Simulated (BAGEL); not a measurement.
# C2H8Si (dimethylsilane) at HF/3-21G (density fitting with qzvpp-jkfit)

What is the energy change on altering one bond length of C2H8Si (dimethylsilane) at HF/3-21G (density fitting with qzvpp-jkfit)? 

Program for the calculation: BAGEL 1.2.2.

3 further runs of the same task are left out: 3 set aside as unsound or not needed. Runs told in other sessions of the task aren't counted.

**Measured values to compare with.**

NIST CCCBDB quotes, for the gas: dipole moment 0.75 D.

How close the calculation comes is told below.

**1. The system as given**

C2H8Si has 11 atoms, charge 0, and is taken as a singlet. SMILES: `C[SiH2]C`. Geometry: relaxed at PBE0-D4/def2-TZVP.

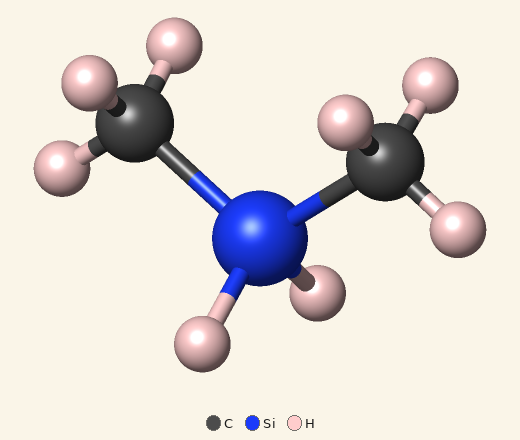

The structure, seen from a chosen angle (carbon dark grey, silicon blue, hydrogen pink).

**2. The energy at HF/3-21G (density fitting with qzvpp-jkfit)**

Input file hf.json:

```json
{ "bagel": [

{
  "title": "molecule",
  "basis": "3-21g",
  "df_basis": "qzvpp-jkfit",
  "angstrom": "true",
  "geometry": [
    { "atom": "C", "xyz": [   -1.050200,    0.967200,   -0.661200 ] },
    { "atom": "Si", "xyz": [   -0.309200,   -0.653200,   -0.087600 ] },
    { "atom": "C", "xyz": [    1.346600,   -0.392300,    0.745700 ] },
    { "atom": "H", "xyz": [   -2.015800,    0.806900,   -1.146100 ] },
    { "atom": "H", "xyz": [   -0.391700,    1.464600,   -1.377800 ] },
    { "atom": "H", "xyz": [   -1.204900,    1.644900,    0.182100 ] },
    { "atom": "H", "xyz": [   -0.139900,   -1.564200,   -1.256100 ] },
    { "atom": "H", "xyz": [   -1.245100,   -1.319300,    0.863300 ] },
    { "atom": "H", "xyz": [    2.058200,    0.075200,    0.060400 ] },
    { "atom": "H", "xyz": [    1.772600,   -1.342000,    1.077400 ] },
    { "atom": "H", "xyz": [    1.244800,    0.255200,    1.620300 ] }
  ]
},
{
  "title": "hf"
},
{
  "title": "print",
  "file": "orbitals.molden",
  "orbitals": "true"
}

]}
```

Launch:

```sh
$ BAGEL_NUM_THREADS=1 BAGEL hf.json > hf.out
```

The program printed:

```text
* using 1 threads per process

  ===============================================================
  ===============================================================

  *** Geometry ***

  { "atom" : "C", "xyz" : [     -1.984590,      1.827743,     -1.249487 ] },
  { "atom" : "Si", "xyz" : [     -0.584303,     -1.234369,     -0.165540 ] },
  { "atom" : "C", "xyz" : [      2.544705,     -0.741340,      1.409169 ] },
  { "atom" : "H", "xyz" : [     -3.809310,      1.524820,     -2.165815 ] },
  { "atom" : "H", "xyz" : [     -0.740206,      2.767693,     -2.603665 ] },
  { "atom" : "H", "xyz" : [     -2.276931,      3.108411,      0.344119 ] },
  { "atom" : "H", "xyz" : [     -0.264373,     -2.955910,     -2.373685 ] },
  { "atom" : "H", "xyz" : [     -2.352898,     -2.493116,      1.631401 ] },
  { "atom" : "H", "xyz" : [      3.889434,      0.142107,      0.114139 ] },
  { "atom" : "H", "xyz" : [      3.349729,     -2.536012,      2.035991 ] },
  { "atom" : "H", "xyz" : [      2.352331,      0.482258,      3.061923 ] },

  Number of auxiliary basis functions:      422

  Since a DF basis is specified, we compute 2- and 3-index integrals:
    o Being stored without compression. Storage requirement is 0.007 GB

  Number of basis functions:       47
  Number of electrons      :       34

    * METHOD: MOLECULE                             0.14

  *** RHF ***

  === Nuclear Repulsion ===
   114.1585042208

      * DIIS with orbital gradients will be used.

  === RHF iteration (3-21g) ===
      0       -367.29940119          0.01907696           0.03
      1       -367.35660124          0.00586017           0.03
      2       -367.36351286          0.00144482           0.03
      3       -367.36394342          0.00005996           0.03
      4       -367.36394633          0.00001105           0.03
      5       -367.36394640          0.00000300           0.03
      6       -367.36394641          0.00000081           0.03
      7       -367.36394641          0.00000008           0.03
      8       -367.36394641          0.00000002           0.03
      9       -367.36394641          0.00000001           0.03
    * SCF iteration converged.

    * Permanent dipole moment:
           (   -0.121569,    -0.250495,    -0.034486) a.u.

    * METHOD: HF                                   0.39

    * METHOD: PRINT                                0.01

  ===============================================================
```

Run time: 0.68 s. Hardware: 1 thread of Arm Neoverse V1, shared host.

**3. The distorted shape at the same level**

Input file hf.json:

```json
{ "bagel": [

{
  "title": "molecule",
  "basis": "3-21g",
  "df_basis": "qzvpp-jkfit",
  "angstrom": true,
  "geometry": [
    { "atom": "C", "xyz": [      -0.926435,       0.425019,      -1.335867 ] },
    { "atom": "Si", "xyz": [      -0.185435,      -1.195381,      -0.762267 ] },
    { "atom": "C", "xyz": [       1.470365,      -0.934481,       0.071033 ] },
    { "atom": "H", "xyz": [      -1.892035,       0.264719,      -1.820767 ] },
    { "atom": "H", "xyz": [      -0.267935,       0.922419,      -2.052467 ] },
    { "atom": "H", "xyz": [      -1.204900,       1.644900,       0.182100 ] },
    { "atom": "H", "xyz": [      -0.016135,      -2.106381,      -1.930767 ] },
    { "atom": "H", "xyz": [      -1.121335,      -1.861481,       0.188633 ] },
    { "atom": "H", "xyz": [       2.181965,      -0.466981,      -0.614267 ] },
    { "atom": "H", "xyz": [       1.896365,      -1.884181,       0.402733 ] },
    { "atom": "H", "xyz": [       1.368565,      -0.286981,       0.945633 ] }
  ]
},

{
  "title": "hf",
  "charge": 0
},

{
  "title": "print",
  "file": "orbitals.molden",
  "orbitals": true
}

]}
```

Launch:

```sh
$ BAGEL_NUM_THREADS=1 BAGEL hf.json > hf.out
```

The program printed:

```text
* using 1 threads per process

  ===============================================================
  ===============================================================

  *** Geometry ***

  { "atom" : "C", "xyz" : [     -1.750708,      0.803170,     -2.524423 ] },
  { "atom" : "Si", "xyz" : [     -0.350421,     -2.258943,     -1.440476 ] },
  { "atom" : "C", "xyz" : [      2.778587,     -1.765913,      0.134233 ] },
  { "atom" : "H", "xyz" : [     -3.575428,      0.500246,     -3.440751 ] },
  { "atom" : "H", "xyz" : [     -0.506324,      1.743119,     -3.878601 ] },
  { "atom" : "H", "xyz" : [     -2.276931,      3.108411,      0.344119 ] },
  { "atom" : "H", "xyz" : [     -0.030491,     -3.980483,     -3.648621 ] },
  { "atom" : "H", "xyz" : [     -2.119016,     -3.517689,      0.356465 ] },
  { "atom" : "H", "xyz" : [      4.123316,     -0.882466,     -1.160796 ] },
  { "atom" : "H", "xyz" : [      3.583610,     -3.560586,      0.761055 ] },
  { "atom" : "H", "xyz" : [      2.586213,     -0.542315,      1.786987 ] },

  Number of auxiliary basis functions:      422

  Since a DF basis is specified, we compute 2- and 3-index integrals:
    o Being stored without compression. Storage requirement is 0.007 GB

  Number of basis functions:       47
  Number of electrons      :       34

    * METHOD: MOLECULE                             0.13

  *** RHF ***

  === Nuclear Repulsion ===
   111.8578443069

      * DIIS with orbital gradients will be used.

  === RHF iteration (3-21g) ===
      0       -367.14706023          0.01891881           0.03
      1       -367.20754050          0.00732275           0.03
      2       -367.21807511          0.00194464           0.03
      3       -367.21905210          0.00044025           0.03
      4       -367.21910368          0.00011635           0.03
      5       -367.21911140          0.00001698           0.03
      6       -367.21911159          0.00000455           0.03
      7       -367.21911160          0.00000084           0.03
      8       -367.21911160          0.00000022           0.03
      9       -367.21911160          0.00000008           0.03
     10       -367.21911160          0.00000003           0.03
     11       -367.21911160          0.00000001           0.03
     12       -367.21911160          0.00000000           0.02
    * SCF iteration converged.

    * Permanent dipole moment:
           (   -0.203814,     0.058481,     0.298716) a.u.

    * METHOD: HF                                   0.42

    * METHOD: PRINT                                0.01

  ===============================================================
```

Run time: 0.68 s. Hardware: 1 thread of Arm Neoverse V1, shared host.

**4. What came out**

At HF/3-21G (density fitting with qzvpp-jkfit):

```
                                                         quantity          value
                                        first shape: total energy  -367.36395 Eh
                                       first shape: dipole moment         0.71 D
                                         first shape: HOMO energy      -11.93 eV
                                         first shape: LUMO energy        5.42 eV
                                       first shape: HOMO–LUMO gap       17.35 eV
                                    distorted shape: total energy  -367.21911 Eh
                                   distorted shape: dipole moment         0.93 D
                                     distorted shape: HOMO energy      -10.07 eV
                                     distorted shape: LUMO energy        2.32 eV
                                   distorted shape: HOMO–LUMO gap       12.38 eV
energy change with the C1–H6 bond stretched from 1.093 to 1.967 Å       3.941 eV
```

With the C1–H6 bond stretched from 1.093 to 1.967 Å the energy rises by 3.94 eV (380 kJ/mol). The first shape isn't relaxed at this level, so the change isn't measured from a minimum. A restricted reference can't describe the breaking bond well at this length. Experiment gives 0.75 D for the dipole moment (NIST CCCBDB), so the computed value is 0.04 D (5 %) too low.
